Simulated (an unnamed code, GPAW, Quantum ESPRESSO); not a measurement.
# Monolayer T-NiO2: surface electronic structure, part 3 of 7

How far below the vacuum do the levels of monolayer T-NiO2 lie, and where along the normal do they sit?

unnamed code, Quantum ESPRESSO 7.5 and GPAW 26.7.0; DFT, LDA+U, plane-wave PAW, default files, scalar-relativistic (the session's first sound run).

So far, ionisation potential, upper face (eV): step 3 (relaxing the atoms) 8.95.

**4. Layer-resolved bands, DOS and potential**

The main run: bands along the zone's path, the projected DOS and the planar potential.

input.yaml reads:

```yaml
crystal:
  lattice:
    - [2.7987818651, 3.0e-10, 0.0]
    - [-1.3993909328, 2.4238161947, 0.0]
    - [0.0, 0.0, 16.9030887013]
  atoms:
    - { symbol: O, position: [0.6666666667, 0.3333333333, 0.5539738578] }
    - { symbol: Ni, position: [0.0, 0.0, 0.5], spin: 1.0 }
    - { symbol: O, position: [0.3333333333, 0.6666666667, 0.4460261422] }
magnetization:
  spin_polarized: true
kpoints:
  mp_grid: { grid: [12, 12, 1] }
scf:
  occupations: { method: fermi_dirac, width: 0.02 }
  n_extra_bands: 8
hamiltonian:
  xc: lda
  pseudopotentials: { kind: paw }
  hubbard: [{ species: Ni, l: d, u_eff: 6.2 }]
output:
  forces: true
  write_potential: true
  volumetric_format: []
  efg: { contact_densities: true }
  dos:
    projected: true
    de: 0.05
    e_range: [-30, 12]
    method: { smearing: { sigma: 0.12, scheme: gaussian } }
  eigenstates:
    kpoints:
      - [0.33333333, 0.33333333, 0.0]
      - [0.31666667, 0.31666667, 0.0]
      - [0.3, 0.3, 0.0]
      - [0.28333333, 0.28333333, 0.0]
      - [0.26666667, 0.26666667, 0.0]
      - [0.25, 0.25, 0.0]
      # [... 40 more points ...]
      - [0.36666667, 0.26666667, 0.0]
      - [0.35, 0.3, 0.0]
    e_range: [-8.0, 6.0]
    unfold:
      supercell_matrix: [[1, 0, 0], [0, 1, 0], [0, 0, 1]]
      layers:
        axis: 3
        edges: [0.209383, 0.416445, 0.464504, 0.535496, 0.583555, 0.790617]
```

Command:

```
$ dft run input.yaml --threads 4 --pin off --max-ram 12288MiB --backend cpu --events-out ev --progress --plain --runs-dir out
```

Numbers of over 12 decimals in the logs are rounded to 6 here.

Output:

```text
[...]
Crystal: 3 atoms, lattice volume = 114.666 Å³
Basis set: ecut = 420 eV, 2253 PW (Γ)
Bands: 23, of which v1, the nominal top of the filled ones, is band 15 counted from 1 (14 counted from 0)
Symmetry: 12 space group operations
[...]
k-points: 19 of 144
[...]
Starting moments: Σ|m| = 1 μB on 1 of 3 sites
[...]
SCF iter   1: F=—  HF=-6876.747059 eV  |F-HF|=—  |Δ(HF+E_count)|=         —  Δρ=4.77e-2 (↑4.77e-2 ↓3.92e-2)  dr2=2.66e0  dr2_m=8.09e-1  M=0.000 μB ∫|m|=0.643 μB  β_m=0.30  ethr=3.10e-3  ⟨swp⟩=7.1  Hψ=4913  notcnv=0
[...]
SCF iter  21: F=-6877.690406 eV  HF=-6877.690406 eV  |F-HF|=1.46e-11  |Δ(HF+E_count)|=  4.73e-11  Δρ=8.12e-8 (↑3.59e-8 ↓8.12e-8)  dr2=8.86e-12  dr2_m=6.46e-13  M=0.000 μB ∫|m|=0.000 μB  ethr=2.34e-12  ⟨swp⟩=6.0  Hψ=4430  notcnv=0
SCF 1 converged in 21 iterations: F = -6877.690406 eV  dr2 = 8.86e-12
[...]
SCF converged after 21 iterations
Magnetization: 0.0000 μB (15.0000 up, 15.0000 down)
Absolute magnetization: 0.0000 μB (∫|ρ↑−ρ↓|, with the PAW one-centre terms)
[...]
Per-site moments (μB) at R_I (Å): [(9.65129375816072e-7, 0.765451), (-2.116342712886429e-6, 0.765451), (9.651293757962851e-7, 0.765451)]
Free energy (F): -6877.690406 eV
[...]
Internal energy: -6877.690406 eV  (E = F + TS)
E sigma→0 (E₀):  -6877.690406 eV
Fermi energy:    -3.917256 eV
[...]
--- Forces (eV/Å), atoms counted from 1 ---
  atom   1  O     -0.00000000    -0.00000000    -0.01353201
  atom   2  Ni    -0.00000000     0.00000000     0.00000000
  atom   3  O      0.00000000     0.00000000     0.01353201
  max |Σ_I F_I| component: 1.85e-17 eV/Å
[...]
atom   1  O  V_zz =    -4.604288   η = 0.0000   by run symmetry: allowed
[...]
atom   2  Ni V_zz =    -3.757359   η = 0.0000   by run symmetry: allowed
[...]
atom   3  O  V_zz =    -4.604288   η = 0.0000   by run symmetry: allowed
[...]
--- Band table (eV; the first three rows and the last of 38) ---
  k-point 0 ↑: bands = [... 11 lower, -5.5242, -5.4846, -5.2353, -5.2353, -1.8128, -1.8128, 3.2448, 3.8408, ... 4 higher]
  k-point 1 ↑: bands = [... 11 lower, -5.8172, -5.3732, -5.2459, -5.1732, -2.0489, -1.8580, 3.4735, 4.0054, ... 4 higher]
  k-point 2 ↑: bands = [... 11 lower, -6.3718, -5.3374, -5.2719, -5.0220, -2.6013, -1.9486, 4.0925, 4.4862, ... 4 higher]
  k-point 18 ↓: bands = [... 11 lower, -8.0231, -6.9299, -6.0659, -6.0659, -2.5886, -2.5886, 10.0865, 10.2595, ... 4 higher]
Occupation matrices written to <dir>
```

The job ended after 8.3 s (4 threads of Intel Xeon Platinum 8259CL at 2.50GHz (Skylake/Cascade Lake), shared host; peak memory 0.66 GiB; 28 s of CPU time).

This step gave:

- free energy: -6877.6904 eV
- ionisation potential, upper face: 8.938 eV
- upper vacuum level less the lowest empty level (Kohn–Sham affinity): 7.164 eV
- ionisation potential, lower face: 8.938 eV
- gap on the path: 1.774 eV

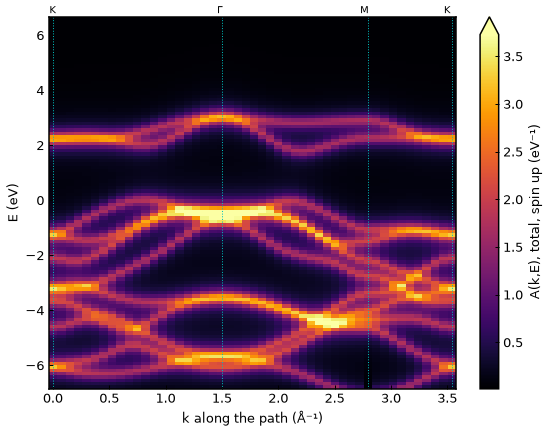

A(k,E), total, spin up over k along the path and E. Zero: valence-band maximum.

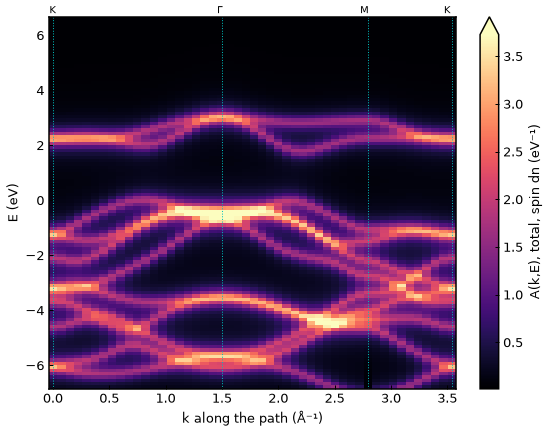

A(k,E), total, spin dn over k along the path and E. Zero: valence-band maximum.

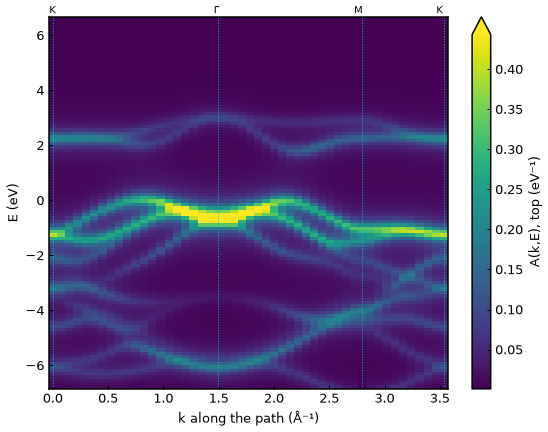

A(k,E), top over k along the path and E. Zero: valence-band maximum.

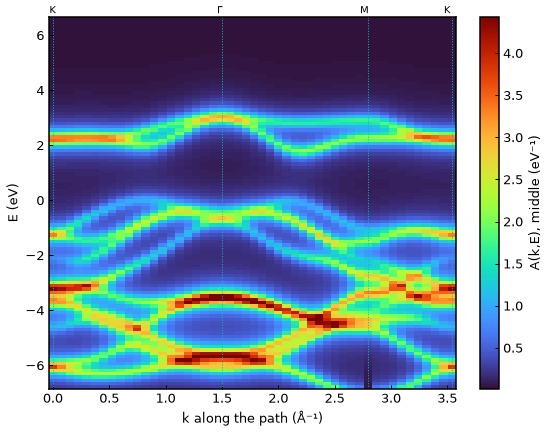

A(k,E), middle over k along the path and E. Zero: valence-band maximum.

Peaks of A(k,E) at the labelled points: for each region the eleven nearest the zero at most, each over 6 % of that point's highest, and the highest may be left out; weight and spread sum the levels within three half widths or 0.3 eV, so near peaks share levels. Peaks of the spectral function, the first 40 of 57 rows:

| point | weight on | E (eV) | A (1/eV) | weight near the peak | rms spread of levels (eV) |
| --- | --- | --- | --- | --- | --- |
| K | total | -6.03 | 6.49 | 4 | 0 |
| K | total | -4.59 | 3.621 | 2 | 0 |
| K | total | -3.65 | 4.478 | 6 | 0.222 |
| K | total | -3.21 | 7.116 | 6 | 0.222 |
| K | total | -2.11 | 3.808 | 2 | 0 |
| K | total | -1.25 | 6.643 | 4 | 0 |
| K | total | 2.23 | 6.401 | 4 | 0 |
| K | top | -6.03 | 0.117 | 0.072 | 0 |
| K | top | -4.59 | 0.1 | 0.058 | 0 |
| K | top | -3.19 | 0.185 | 0.112 | 0.07 |
| K | top | -2.09 | 0.147 | 0.075 | 0 |
| K | top | -1.23 | 0.409 | 0.252 | 0 |
| K | top | 2.23 | 0.217 | 0.136 | 0 |
| K | middle | -6.03 | 3.822 | 2.366 | 0 |
| K | middle | -4.59 | 1.111 | 0.515 | 0 |
| K | middle | -3.65 | 3.435 | 4.297 | 0.23 |
| K | middle | -3.21 | 4.65 | 4.297 | 0.23 |
| K | middle | -2.09 | 0.77 | 0.254 | 0 |
| K | middle | -1.23 | 3.352 | 2.046 | 0 |
| K | middle | 2.23 | 3.681 | 2.303 | 0 |
| Γ | total | -6.03 | 4.518 | 6 | 0.197 |
| Γ | total | -5.65 | 7.043 | 6 | 0.197 |
| Γ | total | -3.55 | 6.497 | 4 | 0 |
| Γ | total | -0.61 | 8.907 | 8 | 0.135 |
| Γ | total | -0.47 | 8.958 | 8 | 0.135 |
| Γ | total | 3.01 | 6.414 | 4 | 0 |
| Γ | top | -6.07 | 0.189 | 0.133 | 0.142 |
| Γ | top | -0.67 | 0.671 | 0.48 | 0.106 |
| Γ | top | 3.01 | 0.098 | 0.06 | 0 |
| Γ | middle | -5.65 | 5.09 | 4.13 | 0.189 |
| Γ | middle | -3.55 | 5.199 | 3.225 | 0 |
| Γ | middle | -0.65 | 2.873 | 2.142 | 0.117 |
| Γ | middle | 3.01 | 3.167 | 1.979 | 0 |
| M | total | -4.33 | 5.331 | 6 | 0.25 |
| M | total | -4.05 | 4.901 | 6 | 0.25 |
| M | total | -3.37 | 4.121 | 2 | 0 |
| M | total | -2.75 | 4.124 | 4 | 0.282 |
| M | total | -2.19 | 4.061 | 4 | 0.282 |
| M | total | -1.47 | 4.153 | 4 | 0.219 |
| M | total | -1.07 | 3.967 | 4 | 0.219 |

The DOS has structure finer than the step of the table below, so its rows give means over 2.5 eV, whole bins alone (the curve runs from -20.6 to 11.6 eV). Peaks (eV: height): total -4.27: 5.30, -3.77: 4.98, -1.37: 4.40, 2.23: 5.57; O 2p -1.37: 3.02, -0.97: 2.85, -0.47: 3.30, 2.23: 3.06; Ni 3d -5.37: 1.92, -4.27: 3.24, -3.77: 3.21, 2.23: 2.31; O 2s -16.37: 3.54; Ni 4s -18.47: 0.200, -18.17: 0.214, 10.53: 0.205, 11.53: 0.270.

* holds the states left over by the projection beside any projected weight of its own. Table of DOS by E, zero at the valence-band maximum; means over each step; values in states/eV/cell:

| E (eV) | total | O 2p | Ni 3d | O 2s | Ni 4s | Ni 4p* |
| --- | --- | --- | --- | --- | --- | --- |
| -17.5 | 1.42 | 0.0341 | 0.0754 | 1.20 | 0.103 | 0.00304 |
| -15.0 | 0.160 | 2.4e-4 | 0.00763 | 0.152 | 3.1e-6 | 2.4e-4 |
| -12.5 | 0 | 0 | 0 | 0 | 0 | 0 |
| -10.0 | 0 | 0 | 0 | 0 | 0 | 0 |
| -7.5 | 0.534 | 0.207 | 0.305 | 0.00789 | 0.0105 | 0.00369 |
| -5.0 | 2.79 | 0.999 | 1.71 | 0.0368 | 0.0327 | 0.0138 |
| -2.5 | 2.28 | 1.18 | 0.992 | 0.0544 | 0.0350 | 0.0206 |
| 0.0 | 1.59 | 1.32 | 0.243 | 0.0171 | 0.00150 | 0.0145 |
| 2.5 | 1.60 | 0.898 | 0.659 | 0.0330 | 7.5e-4 | 0.00941 |
| 5.0 | 0 | 0 | 0 | 0 | 0 | 0 |
| 7.5 | 0.0726 | 0.00150 | 1.1e-5 | 0.00792 | 0.0183 | 0.0449 |
| 10.0 | 0.944 | 0.0105 | 5.3e-4 | 0.0241 | 0.0849 | 0.824 |

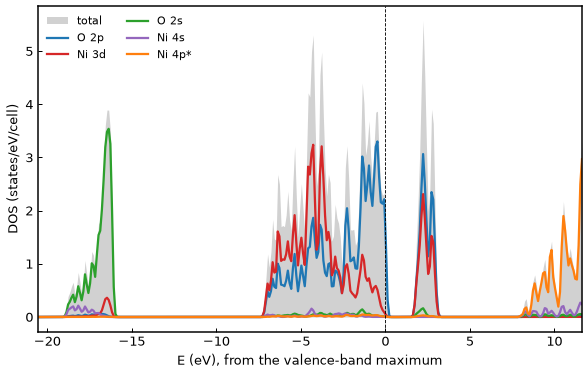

DOS against E.

Simulated valence spectra by photon energy, shown to 13 eV, since a deeper line would dwarf them at some energies; the 100 % can be that line's tail at the edge; this run's widths, added to any smearing of the DOS itself: Gaussian 0.6 eV, Lorentzian 0.2 eV plus 0.05 an eV of depth. The intensity by binding energy, zero at the valence-band maximum; values in % of the maximum within 13 eV:

| binding energy (eV) | 21.2 eV | 60 eV | 1486.7 eV | 8047.8 eV |
| --- | --- | --- | --- | --- |
| 0 | 55.7 | 52.8 | 13.3 | 13.9 |
| 2 | 55.6 | 62.6 | 40.4 | 62.2 |
| 4 | 59.1 | 89.5 | 98.7 | 96.6 |
| 6 | 31.8 | 48.5 | 53.9 | 49.7 |
| 8 | 2.74 | 4.14 | 4.87 | 7.71 |
| 10 | 0.710 | 1.28 | 2.18 | 6.40 |
| 12 | - | 1.05 | 2.81 | 11.3 |

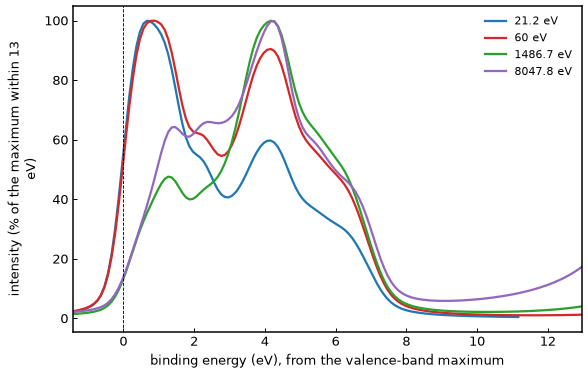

Intensity against binding energy.

Maxima picked by a test of local sharpness, so broad peaks and shoulders can be missing; peaks within 0.45 eV of a curve's cut are left out. Valence peaks, by row:

| photon energy (eV) | binding energy (eV) | height (% of the maximum within 13 eV) | main shell | its share (%) |
| --- | --- | --- | --- | --- |
| 21.2 | 4.142 | 59.77 | O 2p | 83.98 |
| 21.2 | 0.6923 | 100 | O 2p | 97.4 |
| 60 | 16.59 | 28.41 | O 2s | 88.83 |
| 60 | 4.142 | 90.49 | Ni 3d | 49.57 |
| 60 | 0.8423 | 100 | O 2p | 85.55 |
| 1487 | 16.59 | 119.1 | O 2s | 95.28 |
| 1487 | 4.192 | 100 | Ni 3d | 90.02 |
| 1487 | 1.292 | 47.66 | Ni 3d | 69.67 |
| 8048 | 16.59 | 541.4 | O 2s | 96.06 |
| 8048 | 4.242 | 100 | Ni 3d | 51.39 |
| 8048 | 2.392 | 66 | Ni 4s | 36.4 |
| 8048 | 1.442 | 64.38 | O 2s | 47.54 |

From the valence-band maximum. The planar mean, electrostatic potential by z:

| z (Å) | planar mean, electrostatic potential (eV) |
| --- | --- |
| 0 | 8.94 |
| 2 | 8.94 |
| 4 | 8.94 |
| 6 | 8.84 |
| 8 | -12.4 |
| 10 | 5.75 |
| 12 | 8.93 |
| 14 | 8.94 |
| 16 | 8.94 |

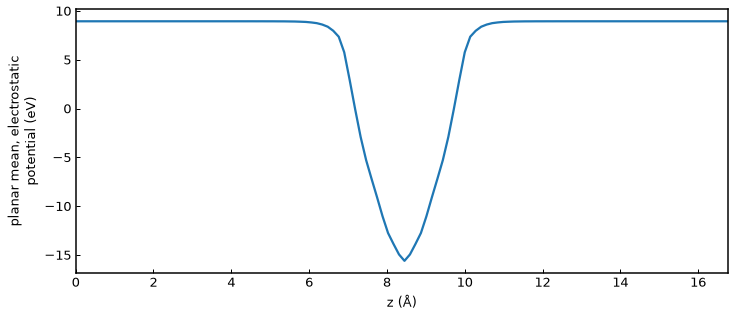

Planar mean, electrostatic potential, plotted against z.

The intensity has structure finer than the step of the table below, so its rows give means over 2 eV, whole bins alone (the curve runs from -20.6 to 1.43 eV). Peaks (eV: height): O K -4.3: 49.1, -0.6: 99.2; O K, E along x -4.2: 63.4, -2.3: 68.4, -0.6: 75.0; O K, E along y -4.2: 63.4, -2.3: 68.4, -0.6: 75.0; O K, E along z -0.5: 149; Ni L-alpha -4.3: 99.9.

Shapes are the site's partial DOS without matrix elements, which overweights lines from ligand s bands. Table of intensity by emission energy less the core level's binding energy, zero at the valence-band maximum; means over each step; values in % of the unpolarised maximum:

| emission energy less the core level's binding energy (eV) | O K | O K, E along x | O K, E along y | O K, E along z | Ni L-alpha |
| --- | --- | --- | --- | --- | --- |
| -18 | 0.881 | 0.389 | 0.389 | 1.86 | 1.65 |
| -16 | 0.635 | 0.335 | 0.335 | 1.23 | 3.20 |
| -14 | 0.215 | 0.197 | 0.197 | 0.251 | 0.905 |
| -12 | 0.278 | 0.295 | 0.295 | 0.245 | 0.995 |
| -10 | 0.536 | 0.594 | 0.594 | 0.420 | 1.90 |
| -8 | 3.11 | 3.59 | 3.59 | 2.13 | 8.73 |
| -6 | 24.0 | 26.0 | 26.0 | 20.1 | 53.1 |
| -4 | 40.1 | 51.3 | 51.3 | 17.8 | 85.7 |
| -2 | 53.5 | 53.8 | 53.8 | 52.9 | 40.2 |
| 0 | 49.4 | 32.3 | 32.3 | 83.6 | 13.8 |

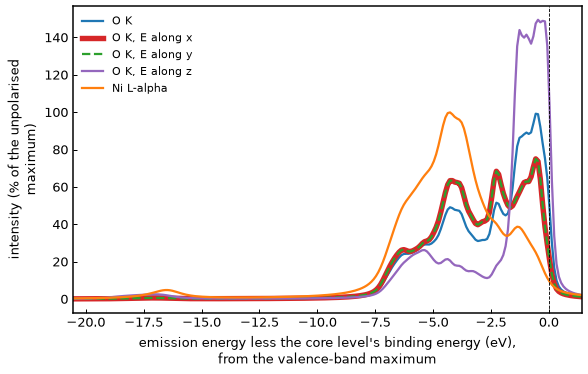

Intensity against emission energy less the core level's binding energy.

Shapes are the site's partial DOS without matrix elements, which overweights lines from ligand s bands. Emission peaks, by row:

| line | energy (eV) | height (%) |
| --- | --- | --- |
| O K | -4.242 | 49.16 |
| O K | -2.242 | 51.95 |
| O K | -0.9922 | 89.1 |
| O K | -0.5423 | 100 |
| O K, E along x | -6.292 | 26.47 |
| O K, E along x | -4.242 | 63.6 |
| O K, E along x | -3.942 | 62.35 |
| O K, E along x | -2.242 | 68.75 |
| O K, E along x | -0.9922 | 62.97 |
| O K, E along x | -0.5423 | 75.6 |
| O K, E along y | -6.292 | 26.47 |
| O K, E along y | -4.242 | 63.6 |
| O K, E along y | -3.942 | 62.35 |
| O K, E along y | -2.242 | 68.75 |
| O K, E along y | -0.9922 | 62.97 |
| O K, E along y | -0.5423 | 75.6 |
| O K, E along z | -5.392 | 26.27 |
| O K, E along z | -4.392 | 21.44 |
| O K, E along z | -1.242 | 144 |
| O K, E along z | -0.9423 | 141.6 |
| O K, E along z | -0.4923 | 149.7 |
| O K, E along z | -0.1923 | 149.6 |
| Ni L-alpha | -4.292 | 100 |
| Ni L-alpha | -1.342 | 38.79 |

Recipe: projected DOS times atomic cross section and asymmetry factor (linear light, 30° from the polarisation), occupied states only, Fermi edge at 77 K, a Lorentzian width of 0.2 eV growing by 0.05 eV per eV of binding energy, and a resolution of 0.6 eV. Each atom is damped by exp[−depth/(λ cos θ)], θ = 75° from the normal, λ from the universal curve. Curves are cut 10 eV under the photon energy, above any shell that the free atom's threshold puts out of reach, or at the lower edge of the window: 11.2 eV at 21.2 eV, 20.6 eV at 60 eV, 20.6 eV at 1486.7 eV and 20.6 eV at 8047.8 eV. A star in tables and legends marks shells that hold the states left over by the projection (0.5 % of the filled ones), a stand-in for orbitals that the files don't project on. Matrix elements of the solid and inelastic losses aren't modelled, nor non-dipole terms, which matter above 3 keV.

Share of each shell in the spectrum's area (%), by photon energy:

| shell | 21.2 eV | 60 eV | 1486.7 eV | 8047.8 eV |
| --- | --- | --- | --- | --- |
| O 2s | 0.0 | 12.0 | 43.7 | 75.6 |
| O 2p | 90.8 | 57.0 | 4.4 | 1.2 |
| Ni 4s | 0.0 | 0.1 | 2.1 | 12.3 |
| Ni 3d | 9.1 | 30.8 | 49.7 | 10.7 |

Cross sections used, in Mb an electron:

| shell | 21.2 eV | 60 eV | 1486.7 eV | 8047.8 eV |
| --- | --- | --- | --- | --- |
| O 2s | - | 0.41 | 9.4e-4 | 7.3e-6 |
| O 2p | 2.7 | 0.89 | 6.3e-5 | 9.4e-8 |
| Ni 4s | 0.034 | 0.043 | 3.6e-4 | 9.4e-6 |
| Ni 3d | 0.56 | 1.1 | 6.8e-4 | 8.4e-7 |

Regions along c: top from 9.9 to 13.4 Å, middle from 7.9 to 9.1 Å.

States with weight above 0.08 nearest the zero at K of the zone, within the window kept, -7.1 to 3.0 eV (levels that the program groups as degenerate share a row):

| E (eV) | weight, total | weight, top | weight, middle | spin |
| --- | --- | --- | --- | --- |
| -3.67 | 1.00 | 0.00 | 0.84 | down |
| -3.67 | 1.00 | 0.00 | 0.84 | up |
| -3.20 | 2.00 | 0.06 | 1.30 | down |
| -3.20 | 2.00 | 0.06 | 1.30 | up |
| -2.10 | 1.00 | 0.04 | 0.13 | down |
| -2.10 | 1.00 | 0.04 | 0.13 | up |
| -1.24 | 2.00 | 0.13 | 1.02 | down |
| -1.24 | 2.00 | 0.13 | 1.02 | up |
| 2.24 | 2.00 | 0.07 | 1.15 | down |
| 2.24 | 2.00 | 0.07 | 1.15 | up |

States with weight above 0.08 nearest the zero at Γ of the zone, within the window kept, -7.1 to 3.0 eV (levels that the program groups as degenerate share a row):

| E (eV) | weight, total | weight, top | weight, middle | spin |
| --- | --- | --- | --- | --- |
| -3.54 | 2.00 | 0.01 | 1.61 | down |
| -3.54 | 2.00 | 0.01 | 1.61 | up |
| -0.70 | 1.00 | 0.12 | 0.31 | down |
| -0.70 | 1.00 | 0.12 | 0.31 | up |
| -0.66 | 1.00 | 0.07 | 0.49 | down |
| -0.66 | 1.00 | 0.07 | 0.49 | up |
| -0.41 | 2.00 | 0.04 | 0.28 | down |
| -0.41 | 2.00 | 0.04 | 0.28 | up |
| 3.01 | 2.00 | 0.03 | 0.99 | down |
| 3.01 | 2.00 | 0.03 | 0.99 | up |

States with weight above 0.08 nearest the zero at M of the zone, within the window kept, -7.1 to 3.0 eV (levels that the program groups as degenerate share a row):

| E (eV) | weight, total | weight, top | weight, middle | spin |
| --- | --- | --- | --- | --- |
| -2.75 | 1.00 | 0.01 | 0.76 | down |
| -2.75 | 1.00 | 0.01 | 0.76 | up |
| -2.19 | 1.00 | 0.02 | 0.22 | down |
| -2.19 | 1.00 | 0.02 | 0.22 | up |
| -1.49 | 1.00 | 0.05 | 0.59 | down |
| -1.49 | 1.00 | 0.05 | 0.59 | up |
| -1.05 | 1.00 | 0.10 | 0.24 | down |
| -1.05 | 1.00 | 0.10 | 0.24 | up |
| 2.26 | 1.00 | 0.04 | 0.63 | down |
| 2.26 | 1.00 | 0.04 | 0.63 | up |

The largest force component on a free atom is 0.014 eV/Å, so the atoms are at rest for these settings too. The starting moments died away, so the state found is non-magnetic.

[end of part 3 of 7]

[Logs are printed without paths, hosts, clocks, repeated set-up lines and the standing remarks that a program may print on its own settings, such as how far it seeks lower states.]

[Hosts, paths, dates, database ids (printed as entryN), source tags and the programs' standing remarks are cut or masked in the printed files.]

[Maps of the electrostatic potential energy from the unnamed code leave out the sawtooth potential of an applied field or a dipole correction, so their vacuum need not be flat; work functions include it.]
